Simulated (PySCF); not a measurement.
# SiHSF2 (SMILES F[SiH](F)[S]) at UO3LYP/pcseg-1

What is the electrostatic solvation energy at fixed shape (ddPCM, acetone) of SiHSF2 at UO3LYP/pcseg-1? 

Program for the calculation: PySCF 2.14.0.

1 further run of the same task is left out (it didn't finish).

## 1. The system as given

SiHSF2: 5 atoms, total charge 0, spin state doublet. As SMILES, `F[SiH](F)[S]`. Geometry: relaxed at PBE0-D4/def2-TZVP.

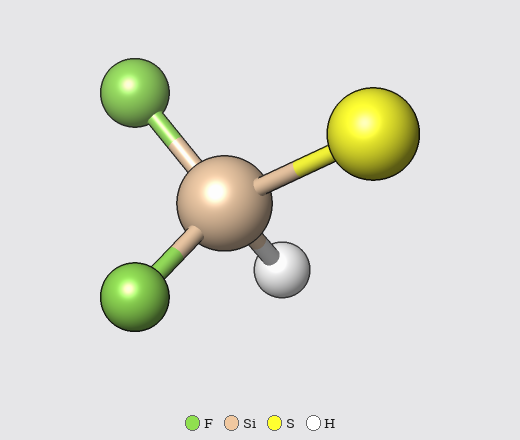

Viewed from a chosen angle; fluorine green, silicon light orange, sulfur yellow, hydrogen white.

## 2. A single-point energy at UO3LYP/pcseg-1

job.py reads:

```python
from pyscf import gto, dft

system = gto.M(
    atom='''
F   -0.294700  -0.440200   1.515400
Si   0.087400   0.010000   0.046800
F    0.080600   1.592500   0.075600
S   -1.256200  -0.752800  -1.380300
H    1.432800  -0.483300  -0.298900
''',
    spin=1,
    verbose=4,
    max_memory=1860,
    basis='pcseg-1',
)

ks = dft.UKS(system)
ks.xc = 'o3lyp'
ks = ks.newton()
ks.kernel()

energy = ks.e_tot
print(f'total energy: {energy:.8f} hartree')
```

Run with:

```console
OMP_NUM_THREADS=1 python job.py
```

What it wrote:

```text
PySCF version 2.14.0

[INPUT] num. atoms = 5
[INPUT] num. electrons = 49
[INPUT] charge = 0
[INPUT] spin (= nelec alpha-beta = 2S) = 1
[INPUT] symmetry False subgroup None
[INPUT] Mole.unit = angstrom
[INPUT] Symbol           X                Y                Z      unit          X                Y                Z       unit  Magmom
[INPUT]  1 F     -0.294700000000  -0.440200000000   1.515400000000 AA   -0.556902288909  -0.831857440034   2.863690969166 Bohr   0.0
[INPUT]  2 Si     0.087400000000   0.010000000000   0.046800000000 AA    0.165162063287   0.018897261246   0.088439182630 Bohr   0.0
[INPUT]  3 F      0.080600000000   1.592500000000   0.075600000000 AA    0.152311925640   3.009388853370   0.142863295017 Bohr   0.0
[INPUT]  4 S     -1.256200000000  -0.752800000000  -1.380300000000 AA   -2.373873957679  -1.422585826573  -2.608388969737 Bohr   0.0
[INPUT]  5 H      1.432800000000  -0.483300000000  -0.298900000000 AA    2.707599591277  -0.913304636002  -0.564839138632 Bohr   0.0

nuclear repulsion = 219.048892472425
number of shells = 14
number of NR pGTOs = 145
number of NR cGTOs = 69
basis = pcseg-1
ecp = {}

******** <class 'pyscf.soscf.newton_ah.SecondOrderUKS'> ********
method = SecondOrderUKS
initial guess = minao
damping factor = 0
level_shift factor = 0
DIIS = <class 'pyscf.scf.diis.CDIIS'>
diis_start_cycle = 1
diis_space = 8
diis_damp = 0
SCF conv_tol = 1e-09
SCF conv_tol_grad = None
SCF max_cycles = 50
direct_scf = True
direct_scf_tol = 1e-13
number electrons alpha = 25  beta = 24
XC library pyscf.dft.libxc version 7.0.0
    S. Lehtola, C. Steigemann, M. J.T. Oliveira, and M. A.L. Marques.,  SoftwareX 7, 1–5 (2018)
XC functionals = o3lyp
    W.-M. Hoe, A. J. Cohen, and N. C. Handy.,  Chem. Phys. Lett. 341, 319–328 (2001)
    A. J. Cohen and N. C. Handy.,  Mol. Phys. 99, 607 (2001)
radial grids:
    Treutler-Ahlrichs [JCP 102, 346 (1995); DOI:10.1063/1.469408] (M4) radial grids

becke partition: Becke, JCP 88, 2547 (1988); DOI:10.1063/1.454033
pruning grids: <function nwchem_prune>
grids dens level: 3
symmetrized grids: False
atomic radii adjust function: <function treutler_atomic_radii_adjust>
small_rho_cutoff = 0
******** <class 'pyscf.dft.uks.UKS'> Newton solver flags ********
SCF tol = 1e-09
conv_tol_grad = None
max. SCF cycles = 50
direct_scf = True
direct_scf_tol = 1e-13
max_cycle_inner = 12
max_stepsize = 0.05
ah_start_tol = 1e+09
ah_level_shift = 0
ah_conv_tol = 1e-12
ah_lindep = 1e-14
ah_start_cycle = 1
ah_max_cycle = 40
ah_grad_trust_region = 2.5
kf_interval = 4
kf_trust_region = 5
canonicalization = True
Set conv_tol_grad to 3.16228e-05
tot grids = 76392
[... the frontier-level lines of each cycle are left out ...]


Initial guess E= -887.833096845412  |g|= 0.467119
macro= 0  E= -887.911563946857  delta_E= -0.0784671  |g|= 0.0382433  3 KF 9 JK
macro= 1  E= -887.911666082902  delta_E= -0.000102136  |g|= 5.64981e-05  3 KF 11 JK
macro= 2  E= -887.911666082905  delta_E= -3.18323e-12  |g|= 6.09148e-06  1 KF 2 JK
Canonicalize SCF orbitals
macro X = 3  E=-887.911666082905  |g|= 6.09148e-06  total 8 KF 26 JK
converged SCF energy = -887.911666082905  <S^2> = 0.75301661  2S+1 = 2.0030143
total energy: -887.91166608 hartree
```

Run time: 16 s. Hardware: 1 thread of Arm Neoverse V1, shared host; peak memory 0.4 GiB.

## 3. The energy at UO3LYP/pcseg-1 (ddPCM acetone)

run.py reads:

```python
from pyscf import gto, dft, solvent

mol = gto.M(
    atom='''
F   -0.294700  -0.440200   1.515400
Si   0.087400   0.010000   0.046800
F    0.080600   1.592500   0.075600
S   -1.256200  -0.752800  -1.380300
H    1.432800  -0.483300  -0.298900
''',
    verbose=4,
    spin=1,
    basis='pcseg-1',
    max_memory=1860,
)

mf = dft.UKS(mol)
mf.xc = 'o3lyp'
mf = solvent.ddPCM(mf)
mf.with_solvent.eps = 20.493  # acetone
mf = mf.newton()
mf.kernel()

e_final = mf.e_tot
print('Final energy', e_final)
```

Run with:

```console
OMP_NUM_THREADS=1 python run.py
```

What it wrote:

```text
PySCF version 2.14.0

[INPUT] num. atoms = 5
[INPUT] num. electrons = 49
[INPUT] charge = 0
[INPUT] spin (= nelec alpha-beta = 2S) = 1
[INPUT] symmetry False subgroup None
[INPUT] Mole.unit = angstrom
[INPUT] Symbol           X                Y                Z      unit          X                Y                Z       unit  Magmom
[INPUT]  1 F     -0.294700000000  -0.440200000000   1.515400000000 AA   -0.556902288909  -0.831857440034   2.863690969166 Bohr   0.0
[INPUT]  2 Si     0.087400000000   0.010000000000   0.046800000000 AA    0.165162063287   0.018897261246   0.088439182630 Bohr   0.0
[INPUT]  3 F      0.080600000000   1.592500000000   0.075600000000 AA    0.152311925640   3.009388853370   0.142863295017 Bohr   0.0
[INPUT]  4 S     -1.256200000000  -0.752800000000  -1.380300000000 AA   -2.373873957679  -1.422585826573  -2.608388969737 Bohr   0.0
[INPUT]  5 H      1.432800000000  -0.483300000000  -0.298900000000 AA    2.707599591277  -0.913304636002  -0.564839138632 Bohr   0.0

nuclear repulsion = 219.048892472425
number of shells = 14
number of NR pGTOs = 145
number of NR cGTOs = 69
basis = pcseg-1
ecp = {}

******** <class 'pyscf.soscf.newton_ah.SecondOrderddPCMUKS'> ********
method = SecondOrderddPCMUKS
initial guess = minao
damping factor = 0
level_shift factor = 0
DIIS = <class 'pyscf.scf.diis.CDIIS'>
diis_start_cycle = 1
diis_space = 8
diis_damp = 0
SCF conv_tol = 1e-09
SCF conv_tol_grad = None
SCF max_cycles = 50
direct_scf = True
direct_scf_tol = 1e-13
number electrons alpha = 25  beta = 24
XC library pyscf.dft.libxc version 7.0.0
    S. Lehtola, C. Steigemann, M. J.T. Oliveira, and M. A.L. Marques.,  SoftwareX 7, 1–5 (2018)
XC functionals = o3lyp
    W.-M. Hoe, A. J. Cohen, and N. C. Handy.,  Chem. Phys. Lett. 341, 319–328 (2001)
    A. J. Cohen and N. C. Handy.,  Mol. Phys. 99, 607 (2001)
radial grids:
    Treutler-Ahlrichs [JCP 102, 346 (1995); DOI:10.1063/1.469408] (M4) radial grids

becke partition: Becke, JCP 88, 2547 (1988); DOI:10.1063/1.454033
pruning grids: <function nwchem_prune>
grids dens level: 3
symmetrized grids: False
atomic radii adjust function: <function treutler_atomic_radii_adjust>
small_rho_cutoff = 0
<class 'pyscf.solvent.ddpcm.ddPCM'> does not have attributes  method
******** <class 'pyscf.solvent.ddpcm.ddPCM'> (In testing) ********

WARN: ddPCM is an experimental feature. It is still in testing.
Features and APIs may be changed in the future.

lebedev_order = 17 (110 grids per sphere)
lmax = 6
eta = 0.1
eps = 20.493
frozen = False
equilibrium_solvation = False
radial grids:
    Treutler-Ahlrichs [JCP 102, 346 (1995); DOI:10.1063/1.469408] (M4) radial grids

becke partition: Becke, JCP 88, 2547 (1988); DOI:10.1063/1.454033
pruning grids: <function nwchem_prune>
grids dens level: 3
symmetrized grids: False
atomic radii adjust function: <function treutler_atomic_radii_adjust>
******** <class 'pyscf.solvent._attach_solvent.ddPCMUKS'> Newton solver flags ********
SCF tol = 1e-09
conv_tol_grad = None
max. SCF cycles = 50
direct_scf = True
direct_scf_tol = 1e-13
max_cycle_inner = 12
max_stepsize = 0.05
ah_start_tol = 1e+09
ah_level_shift = 0
ah_conv_tol = 1e-12
ah_lindep = 1e-14
ah_start_cycle = 1
ah_max_cycle = 40
ah_grad_trust_region = 2.5
kf_interval = 4
kf_trust_region = 5
canonicalization = True
Set conv_tol_grad to 3.16228e-05
tot grids = 76392
tot grids = 76392
ddPCM E_diel = -0.000232156188382744
[... the frontier-level lines of each cycle are left out ...]


ddPCM E_diel = -0.00706322962198341
Solvent Energy = -0.00706322962198341
Initial guess E= -887.839345173409  |g|= 0.461505
ddPCM E_diel = -0.00381858649772408
ddPCM E_diel = -0.00406081172416466
ddPCM E_diel = -0.00403426301952316
Solvent Energy = -0.00403426301952316
macro= 0  E= -887.915307846715  delta_E= -0.0759627  |g|= 0.0311381  3 KF 9 JK
ddPCM E_diel = -0.00394944146174751
ddPCM E_diel = -0.00394397191705859
ddPCM E_diel = -0.0039433555171138
Solvent Energy = -0.0039433555171138
macro= 1  E= -887.915354271064  delta_E= -4.64243e-05  |g|= 4.57697e-05  3 KF 11 JK
ddPCM E_diel = -0.00394334434318828
Solvent Energy = -0.00394334434318828
macro= 2  E= -887.915354273702  delta_E= -2.63844e-09  |g|= 8.38074e-06  1 KF 2 JK
ddPCM E_diel = -0.00394334373809542
Solvent Energy = -0.00394334373809542
macro= 3  E= -887.915354273844  delta_E= -1.42109e-10  |g|= 8.79249e-06  1 KF 2 JK
Canonicalize SCF orbitals
macro X = 4  E=-887.915354273844  |g|= 8.79249e-06  total 9 KF 29 JK
converged SCF energy = -887.915354273844  <S^2> = 0.75302999  2S+1 = 2.0030277
Final energy -887.9153542738443
```

Wall time 22 s (1 thread of Arm Neoverse V1, shared host); peak memory 0.43 GiB.

## 4. Outcome

At UO3LYP/pcseg-1:

```
                                          quantity          value
                           gas phase: total energy  -887.91167 Eh
                          gas phase: dipole moment         1.25 D
     gas phase: HOMO energy (highest over α and β)       -7.46 eV
      gas phase: LUMO energy (lowest over α and β)       -5.99 eV
                                   gas phase: ⟨S²⟩          0.753
                      ddPCM, acetone: total energy  -887.91535 Eh
                     ddPCM, acetone: dipole moment         1.45 D
ddPCM, acetone: HOMO energy (highest over α and β)       -7.28 eV
 ddPCM, acetone: LUMO energy (lowest over α and β)       -5.71 eV
        ddPCM, acetone: solvent term in the energy   -10.4 kJ/mol
                              ddPCM, acetone: ⟨S²⟩          0.753
  energy change from gas to solvent at fixed shape      -0.100 eV
```

What this shows: The solvent model (ddPCM, acetone) lowers the energy by 0.10 eV (−2.3 kcal/mol) at the same shape. It holds the electrostatic part alone, without cavity or dispersion terms. Mulliken charges (gas phase) run from -0.37 on F1 to +1.03 on Si2.
